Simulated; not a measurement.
## AlN (F-43m): Ca_Al, q = 0

Wanted: the geometry of Ca_Al at charge 0 in AlN (F-43m), and the states that it brings. We take a cell of 54 host atoms with 1 Al taken out and 1 Ca put in.

Method: plane-wave PAW DFT, r2SCAN; relaxation and single points of a defect supercell.

### Step 1. Starting point

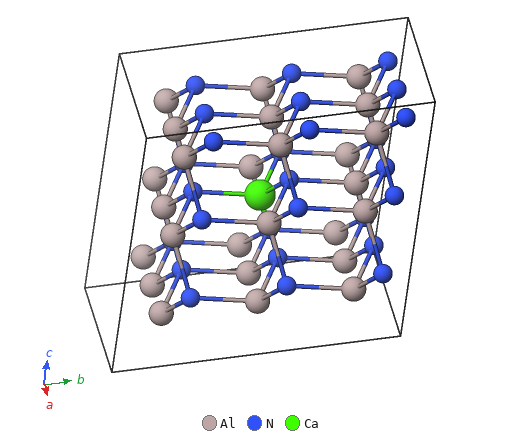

The cell as given, slightly off an axis (aluminium light grey, nitrogen blue, calcium green).

The cell holds 54 atoms: 26 Al, 27 N and 1 Ca. Cell: a = 9.269 Å, b = 9.269 Å, c = 9.269 Å, α = 60.0°, β = 60.0°, γ = 60.0°. It derives from AlN (space group F-43m). Nearest the centre at fractional (0.333, 0.667, 0.667): Ca35 at 0.00 Å, N34 at 1.89 Å, N30 at 1.89 Å, N18 at 1.89 Å, N36 at 1.89 Å, Al23 at 3.09 Å, Al31 at 3.09 Å, Al5 at 3.09 Å.

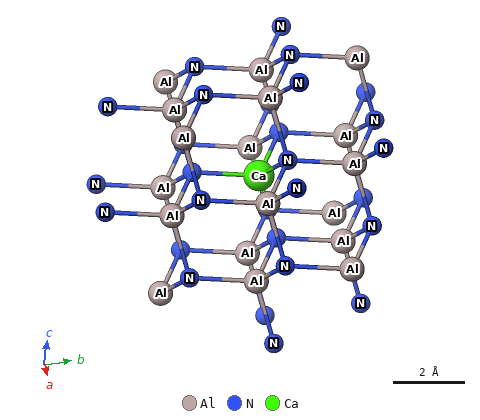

The atoms within 5 Å of the centre.

Coordinates:

```xyz
54
Lattice="0.0000 6.5542 6.5542 6.5542 0.0000 6.5542 6.5542 6.5542 0.0000" Properties=species:S:1:pos:R:3 pbc="T T T"
Al    0.0000    0.0000    0.0000
N     1.0924    1.0924    1.0924
Al    2.1847    2.1847    0.0000
N     3.2771    3.2771    1.0924
Al    4.3695    4.3695    0.0000
N     5.4618    5.4618    1.0924
Al    2.1847    0.0000    2.1847
N     3.2771    1.0924    3.2771
Al    4.3695    2.1847    2.1847
N     5.4618    3.2771    3.2771
Al    6.5542    4.3695    2.1847
N     7.6466    5.4618    3.2771
Al    4.3695    0.0000    4.3695
N     5.4618    1.0924    5.4618
Al    6.5542    2.1847    4.3695
N     7.6466    3.2771    5.4618
Al    8.7389    4.3695    4.3695
N     9.8313    5.4618    5.4618
Al    0.0000    2.1847    2.1847
N     1.0924    3.2771    3.2771
Al    2.1847    4.3695    2.1847
N     3.2771    5.4618    3.2771
Al    4.3695    6.5542    2.1847
N     5.4618    7.6466    3.2771
Al    2.1847    2.1847    4.3695
N     3.2771    3.2771    5.4618
Al    4.3695    4.3695    4.3695
N     5.4618    5.4618    5.4618
Al    6.5542    6.5542    4.3695
N     7.6466    7.6466    5.4618
Al    4.3695    2.1847    6.5542
N     5.4618    3.2771    7.6466
Al    6.5542    4.3695    6.5542
N     7.6466    5.4618    7.6466
Ca    8.7389    6.5542    6.5542
N     9.8313    7.6466    7.6466
Al    0.0000    4.3695    4.3695
N     1.0924    5.4618    5.4618
Al    2.1847    6.5542    4.3695
N     3.2771    7.6466    5.4618
Al    4.3695    8.7389    4.3695
N     5.4618    9.8313    5.4618
Al    2.1847    4.3695    6.5542
N     3.2771    5.4618    7.6466
Al    4.3695    6.5542    6.5542
N     5.4618    7.6466    7.6466
Al    6.5542    8.7389    6.5542
N     7.6466    9.8313    7.6466
Al    4.3695    4.3695    8.7389
N     5.4618    5.4618    9.8313
Al    6.5542    6.5542    8.7389
N     7.6466    7.6466    9.8313
Al    8.7389    8.7389    8.7389
N     9.8313    9.8313    9.8313
```

Known beforehand: the electronic dielectric constant, 4.64, and the static one, 8.51, computed on the host (DFPT, PBEsol, on the r2SCAN cell), and a cell off the functional's own equilibrium shifts the ionic part.

The cell's shortest repeat is 9.3 Å.

The total moment is held at 1 μB.

### Step 2. Relaxation, r2SCAN

Random displacements of about 0.05 Å break the site symmetry at the start, so that the relaxation can reach a distorted minimum if there is one. Forces are taken at one point at (¼, ¼, ¼). The electron count is odd, so at least one spin is unpaired; this run locks the moment at 1 μB.

File q0_M1.relax/input.yaml:

```yaml
crystal:
  lattice:
    - [0.0, 2.18472995, 2.18472995]
    - [2.18472995, 0.0, 2.18472995]
    - [2.18472995, 2.18472995, 0.0]
  atoms:
    - { symbol: Al, position: [0.0, 0.0, 0.0] }
    - { symbol: "N", position: [0.25, 0.25, 0.25] }
  supercell: [3, 3, 3]
  defects: [{ substitution: { at: 34, symbol: Ca } }]
basis:
  ecutwfc: 500
  xc_grid: 2
hamiltonian:
  xc: r2scan
  pseudopotentials: { kind: paw, paw: { folder: soft_1 } }
kpoints:
  mp_grid: { grid: [1, 1, 1], shift: [0.25, 0.25, 0.25] }
magnetization:
  spin_polarized: true
  initial_magnetization: 1
  spin_locking: { lock_magnetization: hard }
scf:
  occupations: { method: fixed }
  max_iter: 80
output:
  forces: true
  charged_corrections: { epsilon: 4.64, static_epsilon: 8.51 }
relax:
  f_tol: 0.02
  max_steps: 80
  random_displacement: { amplitude: 0.05, seed: 3034 }
checkpoint:
  write: "../q0_M1.relax.run"
  compress: false
  write_wavefunctions: true
  write_every: 100000
```

Launch:

```
dft run input.yaml --threads 4 --pin off --max-ram 7536MiB --backend cpu --events-out ev --progress --plain --runs-dir out
```

Numbers of over 12 decimals in the logs are rounded to 6 here.

The log of the run:

```text
[... repeated set-up lines and file paths are left out, and long positions are rounded to six places ...]
Warning: This run holds its total moment fixed (magnetization.spin_locking.lock_magnetization: hard) and mixes its density by anderson or broyden (scf.mixing.algorithm, typed or taken by auto). [...]
Engine: dft, aarch64-unknown-linux-gnu
Pseudopotentials: kind: paw
Pseudopotential: Al, paw, valence charge 3, recommended cutoff 500 eV (meta_gga), soft_1/Al.paw
Pseudopotential: N, paw, valence charge 5, recommended cutoff 500 eV (meta_gga), soft_1/N.paw
Pseudopotential: Ca, paw, valence charge 10, recommended cutoff 500 eV (meta_gga), soft_1/Ca.paw
Functional definition: r2SCAN
  parameter k0 = 0.174
  parameter k1 = 0.065
  parameter a1 = 4.9479
  exchange = r2scan_x(k0 = k0, k1 = k1, a1 = a1)
  correlation = r2scan_c
Crystal: 54 atoms, lattice volume = 563.102 Å³
Basis set: ecut = 500 eV, 14331 PW (Γ), exchange–correlation on 144×144×144 points (8 copies of the dense FFT grid, shifted against one another)
Bands: 166, of which v1, the nominal top of the filled ones, is band 112 counted from 1 (111 counted from 0)
Symmetry: 1 space group operations
k-points: 1
Non-local potential: Al, projectors of the file, l = 0: 2, l = 1: 2, l = 2: 1
Non-local potential: N, projectors of the file, l = 0: 2, l = 1: 2, l = 2: 1
Non-local potential: Ca, projectors of the file, l = 0: 3, l = 1: 2, l = 2: 2
PAW form: soft (Blöchl's): semilocal exchange-correlation on the pseudo side does not see the compensation charge
PAW frozen core: Al, regenerated for the run's functional (the file was generated under x = pbe(κ = 0.804, μ = 0.219515), c = pbe(β = 0.066725))
PAW frozen core: N, regenerated for the run's functional (the file was generated under x = pbe(κ = 0.804, μ = 0.219515), c = pbe(β = 0.066725))
PAW frozen core: Ca, regenerated for the run's functional (the file was generated under x = pbe(κ = 0.804, μ = 0.219515), c = pbe(β = 0.066725))
PAW one-centre angular grid: Al, 302 points (default); XC on 160 Gauss nodes
PAW one-centre angular grid: N, 302 points (default); XC on 160 Gauss nodes
PAW one-centre angular grid: Ca, 302 points (default); XC on 160 Gauss nodes
Initial density: superposition of atomic densities (chi_scale 0.1, normalization cell, long waves kept (reshape's long-wave potential 0.19 eV rms))
Starting moments: Σ|m| = 1 μB on 54 of 54 sites
Initial wavefunctions: pseudopotential atomic-orbital guess
Functional: x = r2scan, c = r2scan; τ floored in thin density (d = 2e-4 eV/Å³)
SCF iter   1: F=—  HF=-26372.720535 eV  |F-HF|=—  |Δ(HF+E_count)|=         —  Δρ=6.90e-2 (↑6.90e-2 ↓6.77e-2)  dr2=1.52e2  dr2_τ=3.74e0  dr2_m=6.25e-2  M=1.000 μB ∫|m|=1.009 μB  β_m=1.20  ethr=3.10e-3  ⟨swp⟩=11.0  Hψ=1474  notcnv=0  defer=104
preconditioner: auto → Resta (q_TF=auto, 2.338 Å⁻¹)  ε∞=3.3  [insulator: Δε(μ)=0.083 eV  Ē_g=15.023 eV  n_scr=112 (ndim 8)  ℏωp=22.9 eV  f_vac=0.000  ε∞_Penn≈3.3]
spin=Collinear: Resta preconditioning applied to the charge; magnetization (m = ρ↑ − ρ↓) channel mixes plain (no charge-response kernel on spin).
SCF iter   2: F=—  HF=-26342.526010 eV  |F-HF|=—  |Δ(HF+E_count)|=    3.02e1  Δρ=3.68e-2 (↑3.68e-2 ↓3.65e-2)  dr2=4.69e1  dr2_τ=2.70e-1  dr2_m=7.48e-3  M=1.000 μB ∫|m|=1.159 μB  β_m=1.20  ethr=3.10e-3  ⟨swp⟩=5.5  Hψ=953  notcnv=0  defer=104  κ⁻¹=1.0e0(r=1)
SCF iter   3: F=—  HF=-26335.883717 eV  |F-HF|=—  |Δ(HF+E_count)|=    6.64e0  Δρ=2.25e-2 (↑1.80e-2 ↓2.25e-2)  dr2=5.49e0  dr2_τ=9.36e-2  dr2_m=2.44e-1  M=1.000 μB ∫|m|=1.288 μB  β_m=1.20  ethr=3.10e-3  ⟨swp⟩=4.5  Hψ=541  notcnv=0  defer=102  κ⁻¹=8.9e-2(r=2)
SCF iter   4: F=—  HF=-26336.256283 eV  |F-HF|=—  |Δ(HF+E_count)|=   3.73e-1  Δρ=1.43e-2 (↑1.39e-2 ↓1.43e-2)  dr2=2.68e0  dr2_τ=3.25e-2  dr2_m=4.38e-3  M=1.000 μB ∫|m|=1.187 μB  β_m=1.20  ethr=2.46e-3  ⟨swp⟩=2.0  Hψ=435  notcnv=0  defer=102  κ⁻¹=1.2e-2(r=3)
SCF iter   5: F=—  HF=-26336.478665 eV  |F-HF|=—  |Δ(HF+E_count)|=   2.22e-1  Δρ=8.79e-3 (↑6.00e-3 ↓8.79e-3)  dr2=7.93e-1  dr2_τ=1.44e-2  dr2_m=5.54e-2  M=1.000 μB ∫|m|=1.213 μB  β_m=1.20  ethr=1.20e-3  ⟨swp⟩=3.0  Hψ=463  notcnv=0  defer=103  κ⁻¹=3.1e-3(r=4)
SCF iter   6: F=—  HF=-26336.520444 eV  |F-HF|=—  |Δ(HF+E_count)|=   4.18e-2  Δρ=6.66e-3 (↑4.36e-3 ↓6.66e-3)  dr2=5.47e-1  dr2_τ=5.77e-3  dr2_m=2.37e-2  M=1.000 μB ∫|m|=1.183 μB  β_m=1.20  ethr=3.56e-4  ⟨swp⟩=2.0  Hψ=428  notcnv=0  defer=105  κ⁻¹=8.5e-4(r=5)
SCF iter   7: F=—  HF=-26336.523941 eV  |F-HF|=—  |Δ(HF+E_count)|=   3.50e-3  Δρ=9.21e-3 (↑2.57e-3 ↓9.21e-3)  dr2=6.42e-1  dr2_τ=1.75e-2  dr2_m=1.26e-1  M=1.000 μB ∫|m|=1.168 μB  β_m=1.20  ethr=2.45e-4  ⟨swp⟩=2.5  Hψ=519  notcnv=0  defer=104  κ⁻¹=4.5e-4(r=6)
SCF iter   8: F=—  HF=-26336.550906 eV  |F-HF|=—  |Δ(HF+E_count)|=   2.70e-2  Δρ=4.73e-3 (↑1.26e-3 ↓4.73e-3)  dr2=1.98e-1  dr2_τ=3.79e-3  dr2_m=2.80e-2  M=1.000 μB ∫|m|=1.163 μB  β_m=1.20  ethr=2.45e-4  ⟨swp⟩=2.0  Hψ=485  notcnv=0  defer=105  κ⁻¹=2.1e-4(r=7)
SCF iter   9: F=—  HF=-26336.549586 eV  |F-HF|=—  |Δ(HF+E_count)|=   1.32e-3  Δρ=8.66e-4 (↑5.91e-4 ↓8.66e-4)  dr2=6.04e-3  dr2_τ=2.20e-4  dr2_m=1.15e-3  M=1.000 μB ∫|m|=1.153 μB  β_m=1.20  ethr=8.90e-5  ⟨swp⟩=2.5  Hψ=487  notcnv=0  defer=105  κ⁻¹=7.3e-5(r=8)
SCF iter  10: F=—  HF=-26336.551620 eV  |F-HF|=—  |Δ(HF+E_count)|=   2.03e-3  Δρ=9.26e-4 (↑3.91e-4 ↓9.26e-4)  dr2=8.38e-3  dr2_τ=1.47e-4  dr2_m=9.68e-4  M=1.000 μB ∫|m|=1.155 μB  β_m=1.20  ethr=2.71e-6  ⟨swp⟩=2.0  Hψ=457  notcnv=0  defer=105  κ⁻¹=3.7e-5(r=8)
SCF iter  11: F=—  HF=-26336.551629 eV  |F-HF|=—  |Δ(HF+E_count)|=   9.02e-6  Δρ=8.34e-4 (↑3.80e-4 ↓8.34e-4)  dr2=7.06e-3  dr2_τ=1.16e-4  dr2_m=7.40e-4  M=1.000 μB ∫|m|=1.155 μB  β_m=1.20  ethr=2.71e-6  ⟨swp⟩=1.0  Hψ=282  notcnv=0  defer=105  κ⁻¹=5.8e-6(r=8)
SCF iter  12: F=—  HF=-26336.551816 eV  |F-HF|=—  |Δ(HF+E_count)|=   1.87e-4  Δρ=4.63e-4 (↑2.37e-4 ↓4.63e-4)  dr2=1.95e-3  dr2_τ=4.04e-5  dr2_m=2.17e-4  M=1.000 μB ∫|m|=1.156 μB  β_m=1.20  ethr=2.71e-6  ⟨swp⟩=3.0  Hψ=461  notcnv=0  defer=105  κ⁻¹=5.9e-7(r=8)
SCF iter  13: F=—  HF=-26336.551958 eV  |F-HF|=—  |Δ(HF+E_count)|=   1.42e-4  Δρ=1.83e-4 (↑1.02e-4 ↓1.83e-4)  dr2=3.21e-4  dr2_τ=5.79e-6  dr2_m=3.22e-5  M=1.000 μB ∫|m|=1.156 μB  β_m=1.20  ethr=8.74e-7  ⟨swp⟩=2.0  Hψ=428  notcnv=0  defer=105  κ⁻¹=8.0e-7(r=8)
SCF iter  14: F=—  HF=-26336.552011 eV  |F-HF|=—  |Δ(HF+E_count)|=   5.24e-5  Δρ=4.48e-5 (↑3.37e-5 ↓4.48e-5)  dr2=2.96e-5  dr2_τ=3.37e-7  dr2_m=1.24e-6  M=1.000 μB ∫|m|=1.156 μB  β_m=1.20  ethr=1.44e-7  ⟨swp⟩=2.0  Hψ=453  notcnv=0  defer=105  κ⁻¹=8.6e-7(r=8)
[...]
relax step  20: F+E_penalty+E_count = -26341.99917559 eV  Δ(F+E_penalty+E_count) = -1.297e-3 eV  max|allowed force component| = 4.656e-2 eV/Å  Δτ_max = 0.0311 Å  (11 SCF iters, accepted)
relax step  21: F+E_penalty+E_count = -26341.99959678 eV  Δ(F+E_penalty+E_count) = -4.212e-4 eV  max|allowed force component| = 2.826e-2 eV/Å  Δτ_max = 0.0104 Å  (8 SCF iters, dr2 threshold 6.67e-7 eV, accepted)
SCF iter   1: F=—  HF=-26341.999759 eV  |F-HF|=—  |Δ(HF+E_count)|=         —  Δρ=1.67e-4 (↑1.18e-4 ↓1.67e-4)  dr2=3.17e-4  dr2_τ=2.89e-4  dr2_m=3.02e-5  M=1.000 μB ∫|m|=1.168 μB  β_m=1.20  ethr=1.30e-6  ⟨swp⟩=5.0  Hψ=669  notcnv=0  defer=105
SCF iter   2: F=—  HF=-26342.000007 eV  |F-HF|=—  |Δ(HF+E_count)|=   2.49e-4  Δρ=9.85e-5 (↑8.18e-5 ↓9.85e-5)  dr2=1.58e-4  dr2_τ=1.29e-6  dr2_m=2.47e-6  M=1.000 μB ∫|m|=1.168 μB  β_m=1.20  ethr=1.42e-7  ⟨swp⟩=2.0  Hψ=572  notcnv=0  defer=102  κ⁻¹=1.0e0(r=1)
SCF iter   3: F=—  HF=-26341.999977 eV  |F-HF|=—  |Δ(HF+E_count)|=   2.99e-5  Δρ=5.22e-5 (↑5.22e-5 ↓4.83e-5)  dr2=4.30e-5  dr2_τ=5.14e-7  dr2_m=2.39e-7  M=1.000 μB ∫|m|=1.168 μB  β_m=1.20  ethr=7.09e-8  ⟨swp⟩=2.0  Hψ=452  notcnv=0  defer=100  κ⁻¹=1.3e-1(r=2)
SCF iter   4: F=—  HF=-26341.999730 eV  |F-HF|=—  |Δ(HF+E_count)|=   2.47e-4  Δρ=2.87e-5 (↑2.57e-5 ↓2.87e-5)  dr2=1.20e-5  dr2_τ=1.48e-7  dr2_m=2.32e-7  M=1.000 μB ∫|m|=1.168 μB  β_m=1.20  ethr=1.93e-8  ⟨swp⟩=2.0  Hψ=453  notcnv=0  defer=100  κ⁻¹=9.1e-3(r=3)
SCF iter   5: F=—  HF=-26341.999731 eV  |F-HF|=—  |Δ(HF+E_count)|=   7.23e-7  Δρ=1.41e-5 (↑1.27e-5 ↓1.41e-5)  dr2=2.51e-6  dr2_τ=6.44e-8  dr2_m=1.43e-7  M=1.000 μB ∫|m|=1.168 μB  β_m=1.20  ethr=5.37e-9  ⟨swp⟩=2.0  Hψ=453  notcnv=0  defer=100  κ⁻¹=4.8e-3(r=4)
SCF iter   6: F=—  HF=-26341.999731 eV  |F-HF|=—  |Δ(HF+E_count)|=   6.24e-7  Δρ=6.86e-6 (↑5.63e-6 ↓6.86e-6)  dr2=6.34e-7  dr2_τ=1.10e-8  dr2_m=3.04e-8  M=1.000 μB ∫|m|=1.168 μB  β_m=1.20  ethr=1.12e-9  ⟨swp⟩=2.0  Hψ=455  notcnv=0  defer=100  κ⁻¹=8.1e-4(r=5)
SCF iter   7: F=—  HF=-26341.999732 eV  |F-HF|=—  |Δ(HF+E_count)|=   9.40e-8  Δρ=3.47e-6 (↑3.47e-6 ↓3.43e-6)  dr2=1.84e-7  dr2_τ=2.52e-9  dr2_m=2.28e-9  M=1.000 μB ∫|m|=1.168 μB  β_m=1.20  ethr=2.84e-10  ⟨swp⟩=2.0  Hψ=453  notcnv=0  defer=100  κ⁻¹=2.9e-4(r=6)
SCF iter   8: F=-26341.999732 eV  HF=-26341.999732 eV  |F-HF|=1.06e-8  |Δ(HF+E_count)|=   4.01e-8  Δρ=1.50e-6 (↑1.46e-6 ↓1.50e-6)  dr2=3.04e-8  dr2_τ=6.04e-10  dr2_m=5.36e-10  M=1.000 μB ∫|m|=1.168 μB  ethr=4.48e-11  ⟨swp⟩=3.0  Hψ=786  notcnv=0
SCF 22 converged in 8 iterations: F = -26341.999732 eV  dr2 = 3.04e-8
relax step  22: F+E_penalty+E_count = -26341.99973164 eV  Δ(F+E_penalty+E_count) = -1.349e-4 eV  max|allowed force component| = 8.321e-3 eV/Å  Δτ_max = 0.0038 Å  (8 SCF iters, accepted)
NSCF: frozen V_eff on 1 k-points
the band table was solved once a step of the walk had ended and its energy, with any forces and stress, was formed, with the checks that follow a solve (1858 applications of the Hamiltonian). They found nothing against the state; [...]
iter 1 solved again at ethr=1.36e-11 eV; its pass at ethr=3.10e-3 eV (dr2=3.04e-8 eV) is discarded
SCF iter   1: F=—  HF=-26341.999732 eV  |F-HF|=—  |Δ(HF+E_count)|=         —  Δρ=1.50e-6 (↑1.46e-6 ↓1.50e-6)  dr2=3.04e-8  dr2_τ=6.04e-10  dr2_m=5.37e-10  M=1.000 μB ∫|m|=1.168 μB  β_m=1.20  ethr=1.36e-11  ⟨swp⟩=1.0  Hψ=922  notcnv=0
SCF iter   2: F=-26341.999732 eV  HF=-26341.999732 eV  |F-HF|=6.90e-9  |Δ(HF+E_count)|=   7.32e-9  Δρ=1.07e-6 (↑1.05e-6 ↓1.07e-6)  dr2=1.63e-8  dr2_τ=2.36e-10  dr2_m=1.11e-10  M=1.000 μB ∫|m|=1.168 μB  ethr=1.36e-11  ⟨swp⟩=2.0  Hψ=563  notcnv=0
SCF 23 converged in 2 iterations: F = -26341.999732 eV  dr2 = 1.63e-8
NSCF: frozen V_eff on 1 k-points
the band table was solved once a step of the walk had ended and its energy, with any forces and stress, was formed, with the checks that follow a solve (1282 applications of the Hamiltonian). They found nothing against the state; [...]
SCF converged after 2 iterations
Stability not checked: this state was not tested for a lower state beside it, because the mixer in use, unlike msr1, does not test its closes by its own steps (another_mixer; see scf.mixing.algorithm and scf.lower_state_search)
Magnetization: 1.0000 μB (112.0000 up, 111.0000 down)
Absolute magnetization: 1.1724 μB (∫|ρ↑−ρ↓|, with the PAW one-centre terms)
Spin contamination: 0.0063 ħ² per cell (⟨S²⟩ above its minimum at these occupations)
Per-site moments (μB) at R_I (Å): [(-1.8895618121314574e-5, 0.779244), (-0.000369403, 0.779296), (2.1538529449638763e-5, 0.779296), [... 51 left out ...]
Free energy (F): -26341.999732 eV
Harris-Foulkes:  -26341.999732 eV  (|F-HF|=6.90e-9)
Internal energy: -26341.999732 eV  (E = F + TS)
E sigma→0 (E₀):  -26341.999732 eV
Fermi energy:    7.566254 (↑ 7.389491, ↓ 7.566254) eV
--- Per-component energies (eV) ---
  E_band       = 225.759803
  E_kinetic    = 4514.171177
  E_local      = -6413.233281  (includes V_loc(G=0)·N_el)
  E_nonlocal   = 1261.846112
  E_hartree    = 2377.125274
  E_xc         = -2695.760460
  E_vxc        = -3335.781035  (∫ρ·V_xc dr)
  E_paw        = -16734.053765  (= ΣΔE_a)
  E_vpaw       = -734.525952  (= ΣTr[D̂ρ^β])
  E_aug_tail   = -0.000170  (compensation charges beyond the density's cutoff)
  E_vtau       = 179.032226  (kinetic-family band-sum trace: ∫τ·v_τ [+ j·A + Jᵃ·Aᵃ] dr)
  E_ewald      = -8649.512893
  E_core_change = -2.581726  (= ΣΔE_core)
  E_smearing   = -0.000000  (= −TS)
  E_closure    = 0.000000  (closes the sum)
  Σ components = -26341.999732   (vs F -26341.999732, Δ=0.00e0)
--- Forces (eV/Å), atoms counted from 1 ---
  atom   1  Al    -0.00022109     0.00196591     0.00190913
  atom   2  N      0.00205069    -0.00110686    -0.00190273
  [... 2 atoms left out ...]
  atom   5  Al     0.00080240    -0.00174860     0.00352817
  [... 7 atoms left out ...]
  atom  13  Al     0.00218396     0.00217666     0.00019750
  [... 4 atoms left out ...]
  atom  18  N      0.00334522    -0.00666014    -0.00770890
  [... 4 atoms left out ...]
  atom  23  Al     0.00633747     0.00128672     0.00469781
  [... 6 atoms left out ...]
  atom  30  N     -0.00435897     0.00300957    -0.00770634
  atom  31  Al     0.00197713     0.00473948    -0.00592218
  [... 2 atoms left out ...]
  atom  34  N     -0.00709828    -0.00501234     0.00520585
  atom  35  Ca    -0.00125398     0.00179956    -0.00261303
  atom  36  N      0.00597680     0.00523090     0.00502322
  [... 16 atoms left out ...]
  atom  53  Al    -0.00280247     0.00679826     0.00112582
  [... 1 atom left out ...]
  max |Σ_I F_I| component: 4.17e-2 eV/Å
--- Band table (eV) ---
  k-point 0 ↑: bands = ["-31.5713", "-12.3442", "-12.1181", "-12.0768", [... 158 left out ...] "18.3960", "18.4438", "18.4603", "18.6864"]
  k-point 0 ↓: bands = ["-31.5125", "-12.1604", "-12.0683", "-12.0513", [... 158 left out ...] "18.4067", "18.4530", "18.4642", "18.7305"]
--- Relaxed structure (22 steps of the walk, 18 accepted, 0 SCFs on fresh bases) ---
  F+E_penalty+E_count = -26341.99973164 eV   max|allowed force component| = 8.321e-3 eV/Å
  atoms:
    - { symbol: Al, position: [-0.000238, -0.001449, 0.002030] }
    - { symbol: N, position: [0.083489, 0.082282, 0.085877] }
    [... 2 atoms left out ...]
    - { symbol: Al, position: [-0.004847, 0.000117, 0.671785] }
    [... 7 atoms left out ...]
    - { symbol: Al, position: [-0.000986, 0.665661, 0.002699] }
    [... 4 atoms left out ...]
    - { symbol: N, position: [0.052728, 0.758236, 0.763615] }
    [... 4 atoms left out ...]
    - { symbol: Al, position: [0.333625, -0.000879, 0.670688] }
    [... 6 atoms left out ...]
    - { symbol: N, position: [0.425389, 0.385735, 0.763478] }
    - { symbol: Al, position: [0.333817, 0.666652, -0.000793] }
    [... 2 atoms left out ...]
    - { symbol: N, position: [0.436718, 0.769454, 0.360011] }
    - { symbol: Ca, position: [0.337108, 0.670179, 0.647453] }
    - { symbol: N, position: [0.425226, 0.758062, 0.759296] }
    [... 16 atoms left out ...]
    - { symbol: Al, position: [0.666279, 0.666464, 0.670677] }
    [... 1 atom left out ...]
```

The job ended after 8 min (4 threads of Arm Neoverse V1, shared host; peak memory 1.8 GiB; 31 min of CPU time).

(Continued in part 2 of 2.)

[Logs are printed without paths, hosts, clocks, repeated set-up lines and the standing remarks that a program may print on its own settings, such as how far it seeks lower states.]

[Hosts, paths, dates, database ids (printed as entryN), source tags and the programs' standing remarks are cut or masked in the printed files.]

[A defect's name tells the site on which it was built; relaxed atoms can leave that site.]

[For some hosts the program warned that the k-mesh of the response run may be too coarse for force constants and the static dielectric constant; such warnings are not shown here.]
